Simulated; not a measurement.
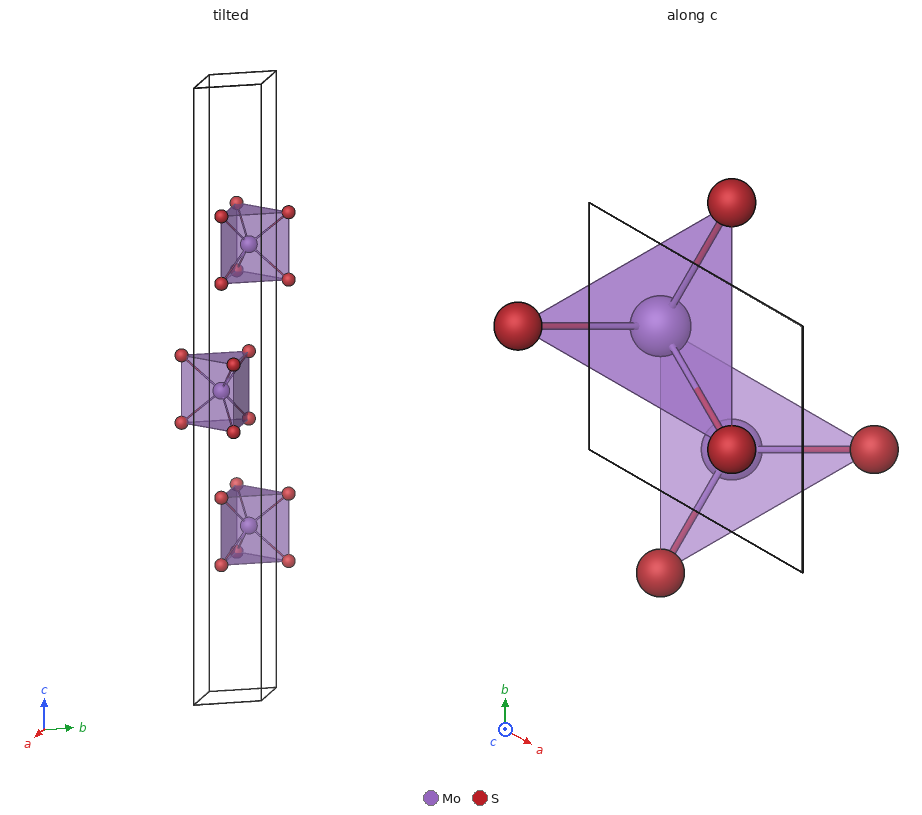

Shown here is a polyhedral view of the crystal, taken slightly off an axis and along the c axis. One simulation cell is framed, with atoms on its boundary repeated. Some atoms of the next cells are drawn as well.

Formula: MoS₂. Atoms per cell: 9 (3 Mo, 6 S). The polyhedra are MoS6 trigonal prisms; they share edges. Each Mo has six S in a trigonal prismatic arrangement. Each S atom is coordinated by three Mo in a trigonal pyramidal arrangement. Not all metal-metal contacts are counted. The bonds build MoS2 layers parallel to (001).

The starting point was a structure listed in the Materials Project. Earlier steps of the study may have refined or changed the cell and positions. It was run through an electronic-structure code as a DFT input.

Timing: the PBE+D3(BJ) single point behind this (9 atoms in its input) took 22 s on one thread (processor not recorded). The program was a development build.
